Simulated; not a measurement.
# ε₂ of Cs₂TiF₆ by LDA, PBE and r²SCAN

Cs₂TiF₆ in the trigonal space group P3̄m1, a = 6.213 Å and c = 5.004 Å. The same cell was run with LDA, PBE and r²SCAN on 6 × 6 × 4 k-points, from independent transitions between the bands. The plot shows ε₂ for a field across the optic axis.

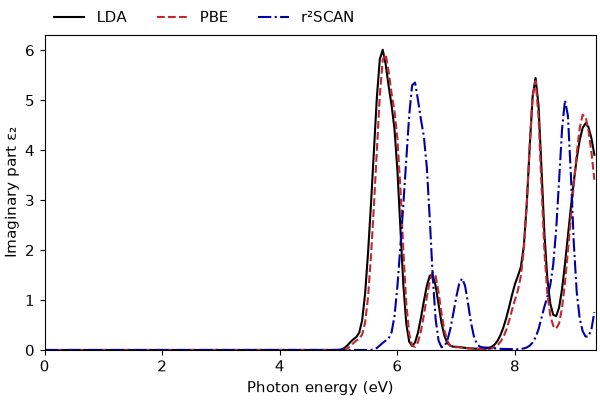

```
functional  smallest vertical gap (eV)  ε∞, field across the optic axis  one peak of ε₂ (eV)
       LDA                        5.11                             2.84                  5.7
       PBE                        5.17                             2.77                  5.8
    r²SCAN                        5.65                             2.60                  6.3
```

r²SCAN opens the widest vertical gap, 5.65 eV, 0.54 eV more than LDA, and has the lowest ε∞. Small bumps can be left over from the k-mesh. The attraction between electron and hole is left out; with a gap this wide it binds excitons that shape the first part of a measured spectrum. Local fields are left out. All of these functionals as a rule give too small a gap.

Values given without a source come from calculations.

Measured cost of the runs behind these results (SCF and optical response, Cs2TiF6, 9 atoms, k-mesh 4×4×5, dense mesh 6×6×4), all on 4 threads of Intel Xeon 6975P-C (Granite Rapids), shared host:

| level | cutoff | wall time |
| --- | --- | --- |
| PBE | 420 eV | 38 s |
| LDA | 420 eV | 38 s |
| r2SCAN | 500 eV | 58 s |
